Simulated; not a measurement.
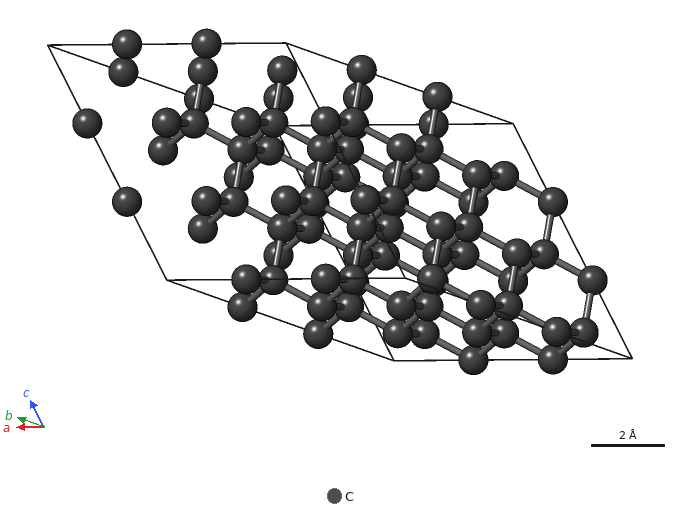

*The structure (ball-and-stick view of the cell of the calculation, seen at an oblique angle).*

**Field-gradient calculation, with input and output: C (charge +1) (part 1 of 3)**

- system: C (defect cell, 53 atoms in the cell, total charge +1)
- method: DFT, PBE, plane waves, PAW, spin-polarised (unnamed code)

The structure derives from an entry of the Crystallography Open Database.

What the program printed
```
Warning: [file] the checks of this C dataset prove no rule for summing its radial tables, as where they were carried onto another mesh than they were made on, and Gregory's rule is taken, under which a leading mesh point left out moves its sums only by what lay on the interval it spanned. That does not make them correct, and they differ from Quantum ESPRESSO's on this file; a re-export a fraction of a mesh step off can move them. hamiltonian.pseudopotentials.radial_quadrature: simpson_from_first_knot sums it by `pw.x`'s rule; on a PAW file no value gives `pw.x`'s numbers. What more to know: hamiltonian.pseudopotentials.radial_quadrature, in the input reference
Engine: dft, aarch64-unknown-linux-gnu
Pseudopotentials: kind: paw
Pseudopotential: C, paw, valence charge 4, recommended cutoff 780 eV (normal), C.paw
Functional definition: PBE
  parameter kappa = 0.804
  parameter beta = 0.06672455060314922
  exchange = pbe_x(kappa = kappa, mu = beta*pi^2/3)
  correlation = pbe_c(beta = beta)
Crystal: 53 atoms, lattice volume = 306.280 Å³
Basis set: ecut = 780 eV, 15089 PW (Γ), exchange–correlation on 200×200×200 points (8 copies of the dense FFT grid, shifted against one another)
Bands: 160, of which v1, the nominal top of the filled ones, is band 106 counted from 1 (105 counted from 0)
Symmetry: 24 space group operations
Space group: F-43m (ITA 216), of the structure as read, at distance tolerance 6.7e-5 Å
Magnetic group: BNS 216.74 (UNI 1576), of the structure as read, at distance tolerance 6.7e-5 Å
k-points: 4 of 27 (time reversal used)
Non-local potential: C, projectors of the file, l = 0: 2, l = 1: 2
PAW form: soft (Blöchl's): semilocal exchange-correlation on the pseudo side does not see the compensation charge
PAW one-centre angular grid: C, 110 points (default); XC on 81 of its mesh's 739 points in the sphere
Initial density: superposition of atomic densities (chi_scale 0.1, normalization cell)
Starting moments: Σ|m| = 2 μB on 4 of 53 sites
Initial wavefunctions: pseudopotential atomic-orbital guess
Functional: x = pbe(κ = 0.804, μ = 0.2195149727645171), c = pbe(β = 0.06672455060314922)
SCF iter   1: F=—  HF=-13315.050626 eV  |F-HF|=—  |Δ(HF+E_count)|=         —  Δρ=7.00e-2 (↑6.84e-2 ↓7.00e-2)  dr2=4.40e1  dr2_m=1.20e-1  M=0.926 μB ∫|m|=1.101 μB  β_m=0.30  ethr=3.10e-3  ⟨swp⟩=6.2  Hψ=6680  notcnv=0  defer=278
preconditioner: auto → Resta (q_TF=auto, 2.564 Å⁻¹)  ε∞=4.3  [insulator: Δε(μ)=0.187 eV  Ē_g=16.874 eV  σ=0.010 eV  W_gap=0.92  n_scr=88 (ndim 8)  ℏωp=30.8 eV  f_vac=0.000  D(μ)=9.64/eV (n_scr^D=64)  ε∞_Penn≈4.3]
spin=Collinear: Resta preconditioning applied to the charge; magnetization (m = ρ↑ − ρ↓) channel mixes plain (no charge-response kernel on spin).
SCF iter   2: F=—  HF=-13307.593936 eV  |F-HF|=—  |Δ(HF+E_count)|=    7.46e0  Δρ=5.07e-2 (↑4.94e-2 ↓5.07e-2)  dr2=2.28e1  dr2_m=6.53e-2  M=0.926 μB ∫|m|=1.076 μB  β_m=0.30  ethr=3.10e-3  ⟨swp⟩=3.0  Hψ=2369  notcnv=0  defer=382
spin-set hold released at iteration 2 (site moments show no strong build): the magnetisation degrees of freedom join the quasi-Newton model from the next iteration; the mixer history was kept
SCF iter   3: F=—  HF=-13299.920626 eV  |F-HF|=—  |Δ(HF+E_count)|=    7.67e0  Δρ=9.98e-3 (↑8.75e-3 ↓9.98e-3)  dr2=1.06e0  dr2_m=3.70e-2  M=0.912 μB ∫|m|=1.052 μB  β_m=0.30  ethr=3.10e-3  ⟨swp⟩=3.0  Hψ=2207  notcnv=0  defer=382
SCF iter   4: F=—  HF=-13299.870166 eV  |F-HF|=—  |Δ(HF+E_count)|=   5.05e-2  Δρ=5.98e-3 (↑5.98e-3 ↓5.87e-3)  dr2=1.07e-1  dr2_m=5.64e-2  M=0.926 μB ∫|m|=1.056 μB  β_m=0.41  ethr=5.03e-4  ⟨swp⟩=3.1  Hψ=1730  notcnv=0  defer=382
SCF iter   5: F=—  HF=-13299.956101 eV  |F-HF|=—  |Δ(HF+E_count)|=   8.59e-2  Δρ=3.78e-3 (↑3.78e-3 ↓3.50e-3)  dr2=2.41e-2  dr2_m=2.22e-2  M=0.926 μB ∫|m|=1.038 μB  β_m=0.71  ethr=5.08e-5  ⟨swp⟩=2.9  Hψ=1746  notcnv=0  defer=382
SCF iter   6: F=—  HF=-13300.020572 eV  |F-HF|=—  |Δ(HF+E_count)|=   6.45e-2  Δρ=5.10e-4 (↑5.10e-4 ↓3.12e-4)  dr2=1.26e-3  dr2_m=2.30e-4  M=0.926 μB ∫|m|=1.014 μB  β_m=0.72  ethr=1.14e-5  ⟨swp⟩=3.0  Hψ=1870  notcnv=0  defer=382
SCF iter   7: F=—  HF=-13300.020856 eV  |F-HF|=—  |Δ(HF+E_count)|=   2.84e-4  Δρ=1.25e-4 (↑1.25e-4 ↓1.04e-4)  dr2=1.69e-5  dr2_m=2.63e-5  M=0.926 μB ∫|m|=1.012 μB  β_m=0.86  ethr=5.96e-7  ⟨swp⟩=2.1  Hψ=1764  notcnv=0  defer=382
SCF iter   8: F=—  HF=-13300.020677 eV  |F-HF|=—  |Δ(HF+E_count)|=   1.79e-4  Δρ=2.26e-5 (↑2.24e-5 ↓2.26e-5)  dr2=4.58e-6  dr2_m=4.40e-7  M=0.926 μB ∫|m|=1.011 μB  β_m=0.82  ethr=8.03e-9  ⟨swp⟩=3.2  Hψ=2292  notcnv=0  defer=382
SCF iter   9: F=—  HF=-13300.020677 eV  |F-HF|=—  |Δ(HF+E_count)|=   3.88e-7  Δρ=7.60e-6 (↑4.19e-6 ↓7.60e-6)  dr2=2.58e-7  dr2_m=4.08e-8  M=0.926 μB ∫|m|=1.011 μB  β_m=0.87  ethr=2.17e-9  ⟨swp⟩=2.0  Hψ=1707  notcnv=0  defer=382
SCF iter  10: F=—  HF=-13300.020677 eV  |F-HF|=—  |Δ(HF+E_count)|=   2.54e-9  Δρ=1.95e-6 (↑1.95e-6 ↓1.71e-6)  dr2=1.50e-8  dr2_m=5.10e-9  M=0.926 μB ∫|m|=1.011 μB  β_m=0.88  ethr=4.74e-11  ⟨swp⟩=15.9  Hψ=8181  notcnv=0
SCF iter  11: F=—  HF=-13300.020677 eV  |F-HF|=—  |Δ(HF+E_count)|=   3.73e-9  Δρ=4.97e-7 (↑4.86e-7 ↓4.97e-7)  dr2=7.69e-10  dr2_m=4.54e-10  M=0.926 μB ∫|m|=1.010 μB  β_m=0.92  ethr=7.09e-12  ⟨swp⟩=3.0  Hψ=2924  notcnv=0
SCF iter  12: F=-13300.020677 eV  HF=-13300.020677 eV  |F-HF|=2.18e-11  |Δ(HF+E_count)|=  5.11e-10  Δρ=1.48e-7 (↑1.48e-7 ↓1.38e-7)  dr2=7.47e-11  dr2_m=3.78e-11  M=0.926 μB ∫|m|=1.010 μB  ethr=1.00e-12  ⟨swp⟩=2.0  Hψ=2155  notcnv=0
SCF 1 converged in 12 iterations: F = -13300.020677 eV  dr2 = 7.47e-11
  greatest PAW one-centre occupation: 0.455 electrons in one spin orbital (limit 2), on the C atom at site 32 (counted from 0), in its partial waves of l = 0
```

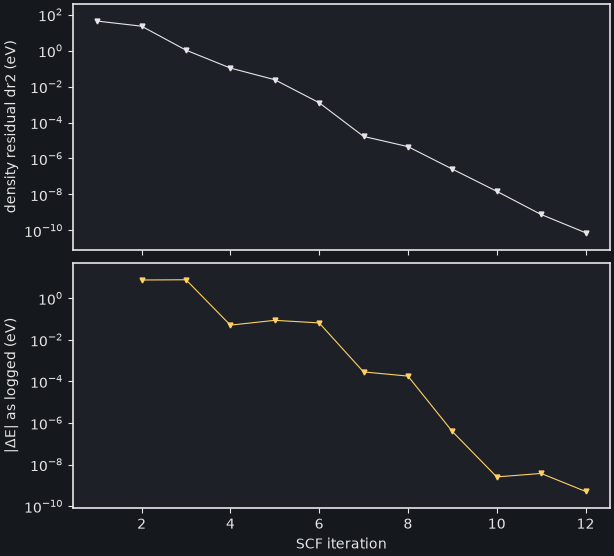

*Convergence of the self-consistent field: density residual dr2 and size of the energy change against the SCF iteration.*

The residual falls at every step.

```
SCF converged after 12 iterations
Magnetization: 0.9259 μB (105.9630 up, 105.0370 down)
Absolute magnetization: 1.0108 μB (∫|ρ↑−ρ↓|, with the PAW one-centre terms)
Spin contamination: 0.0146 ħ² per cell (⟨S²⟩ above its minimum at these occupations)
Per-site moments (μB) at R_I (Å): [(-0.000589454125119427, 0.6370830362294516), (-0.0005894541251194329, 0.6370830362294515), (-0.0005894541251194458, 0.6370830362294516), (-0.001367836890388696, 0.637083036356868), (-0.0005894541251194318, 0.6370830362294515), (-0.0005894541251194637, 0.6370830362294515), (-0.0005894541251194554, 0.6370830362294515), (-0.0005158908746425169, 0.6370830362294514), (-0.0005894541251194163, 0.6370830362294516), (-0.0013678368903886826, 0.637083036356868), (-0.0005894541251194147, 0.6370830362294515), (-0.0013678368903887045, 0.637083036356868), (-0.0013678368903886936, 0.637083036356868), (-0.000326163358537307, 0.63708303629316), (-0.0005894541251194358, 0.6370830362294515), (-0.0003261633585373226, 0.63708303629316), (-0.00032616335853733266, 0.6370830362931597), (-0.0005894541251194502, 0.6370830362294515), (-0.0005894541251194186, 0.6370830362294515), (-0.000515890874642479, 0.6370830362294514), (-0.0005894541251194253, 0.6370830362294515), (-0.0003261633585373105, 0.63708303629316), (-0.0003261633585373191, 0.6370830362931597), (-0.0005158908746424988, 0.6370830362294514), (-0.0003261633585373293, 0.6370830362931597), (-0.0005158908746425042, 0.6370830362294514), (0.10399051973127538, 0.6370830362294516), (0.007957136620694586, 0.6370830362931599), (0.1039905197312751, 0.6370830362294515), (0.007957136620694555, 0.6370830362931599), (0.00795713662069452, 0.6370830362931598), (0.0016087910198789247, 0.6370830362294515), (0.10399051973127518, 0.6370830362294515), (0.001608791019878905, 0.6370830362294515), (0.00160879101987893, 0.6370830362294518), (0.007957136620694553, 0.6370830362931599), (0.00795713662069458, 0.6370830362931598), (0.0016087910198789705, 0.6370830362294515), (0.007957136620694534, 0.6370830362931598), (0.0012302640959288734, 0.6370830363568679), (0.0012302640959288731, 0.6370830363568682), (0.0016087910198789366, 0.6370830362294514), (0.0012302640959288352, 0.6370830363568682), (0.0016087910198789002, 0.6370830362294514), (0.10399051973127518, 0.6370830362294515), (0.0016087910198789785, 0.6370830362294515), (0.0016087910198789772, 0.6370830362294518), (0.0016087910198789403, 0.6370830362294514), (0.0012302640959288712, 0.6370830363568682), (0.001608791019878941, 0.6370830362294514), (0.0016087910198789648, 0.6370830362294518), (0.0016087910198789121, 0.6370830362294514), (0.0005655053949172051, 0.6370830362294514)]
Free energy (F): -13300.020677 eV
Harris-Foulkes:  -13300.020677 eV  (|F-HF|=2.18e-11)
Internal energy: -13300.020195 eV  (E = F + TS)
E sigma→0 (E₀):  -13300.020436 eV
Entropy (-TS):   -0.000482 eV (-0.009 meV/atom)
Fermi energy:    13.323691 eV
--- Per-component energies (eV) ---
  E_band       = 858.749481
  E_kinetic    = 4936.699734
  E_local      = -2879.097467  (includes V_loc(G=0)·N_el)
  E_nonlocal   = 781.640418
  E_hartree    = 757.072141
  E_xc         = -3111.168919
  E_vxc        = -3226.208387  (∫ρ·V_xc dr)
  E_paw        = -4688.811220  (= ΣΔE_a)
  E_vpaw       = -268.429705  (= ΣTr[D̂ρ^β])
  E_aug_tail   = 0.000592  (compensation charges beyond the density's cutoff)
  E_ewald      = -9096.355474
  E_smearing   = -0.000482  (= −TS)
  E_closure    = 0.000000  (closes the sum)
  E_deformation_potential = 21.190858  (in the stress; not in F)
  Σ components = -13300.020677   (vs F -13300.020677, Δ=0.00e0)
--- Forces (eV/Å), atoms counted from 1 ---
  atom   1  C     -0.99209339    -0.99209339    -0.86878927
  atom   2  C      0.99209339     0.99209339    -0.86878927
  atom   3  C     -0.99209339    -0.86878927    -0.99209339
  atom   4  C      0.05800457    -0.05800457    -0.05800457
  atom   5  C      0.86878927     0.99209339    -0.99209339
  atom   6  C      0.99209339    -0.86878927     0.99209339
  atom   7  C      0.86878927    -0.99209339     0.99209339
  atom   8  C      0.01147090    -0.01147090    -0.01147090
  atom   9  C     -0.86878927    -0.99209339    -0.99209339
  atom  10  C     -0.05800457     0.05800457    -0.05800457
  atom  11  C      0.99209339     0.86878927    -0.99209339
  atom  12  C     -0.05800457    -0.05800457     0.05800457
  atom  13  C      0.05800457     0.05800457     0.05800457
  atom  14  C      0.00000000    -0.00000000    -0.08506282
  atom  15  C      0.99209339    -0.99209339     0.86878927
  atom  16  C      0.00000000    -0.08506282     0.00000000
  atom  17  C      0.08506282     0.00000000     0.00000000
  atom  18  C     -0.86878927     0.99209339     0.99209339
  atom  19  C     -0.99209339     0.86878927     0.99209339
  atom  20  C     -0.01147090     0.01147090    -0.01147090
  atom  21  C     -0.99209339     0.99209339     0.86878927
  atom  22  C     -0.08506282    -0.00000000     0.00000000
  atom  23  C      0.00000000     0.08506282    -0.00000000
  atom  24  C     -0.01147090    -0.01147090     0.01147090
  atom  25  C      0.00000000    -0.00000000     0.08506282
  atom  26  C      0.01147090     0.01147090     0.01147090
  atom  27  C      1.85504490     1.85504490     1.85504490
  atom  28  C     -0.00000000     0.00000000     0.98908372
  atom  29  C     -1.85504490    -1.85504490     1.85504490
  atom  30  C     -0.00000000     0.98908372    -0.00000000
  atom  31  C     -0.98908372     0.00000000     0.00000000
  atom  32  C     -0.01249678     0.01249678     0.25782979
  atom  33  C     -1.85504490     1.85504490    -1.85504490
  atom  34  C     -0.01249678     0.25782979     0.01249678
  atom  35  C     -0.25782979     0.01249678     0.01249678
  atom  36  C      0.98908372     0.00000000    -0.00000000
  atom  37  C     -0.00000000    -0.98908372     0.00000000
  atom  38  C      0.01249678    -0.01249678     0.25782979
  atom  39  C     -0.00000000     0.00000000    -0.98908372
  atom  40  C      0.06883904     0.06883904     0.06883904
  atom  41  C     -0.06883904    -0.06883904     0.06883904
  atom  42  C      0.01249678     0.25782979    -0.01249678
  atom  43  C     -0.06883904     0.06883904    -0.06883904
  atom  44  C     -0.25782979    -0.01249678    -0.01249678
  atom  45  C      1.85504490    -1.85504490    -1.85504490
  atom  46  C      0.25782979    -0.01249678     0.01249678
  atom  47  C      0.01249678    -0.25782979     0.01249678
  atom  48  C      0.25782979     0.01249678    -0.01249678
  atom  49  C      0.06883904    -0.06883904    -0.06883904
  atom  50  C     -0.01249678    -0.25782979    -0.01249678
  atom  51  C      0.01249678     0.01249678    -0.25782979
  atom  52  C     -0.01249678    -0.01249678    -0.25782979
  atom  53  C     -0.00000000     0.00000000    -0.00000000
  max |Σ_I F_I| component: 1.76e-15 eV/Å
--- Stress (GPa, compression-positive) ---
        1.076335       0.000000      -0.000000
        0.000000       1.076335       0.000000
        0.000000       0.000000       1.076335
  P = ⅓ Tr σ = 1.0763 GPa (10.763 kbar)
```

Time and hardware: the unnamed-code run behind this (53 atoms in its input) took 2.7 min (wall time) on one thread of Arm Neoverse V2. Launch command: `dft run input.yaml --threads 1 --pin off --max-ram 3072MiB --backend cpu --events-out ev --progress --plain --runs-dir out`. The host was shared, so the time is rough. The unnamed code was a development build.
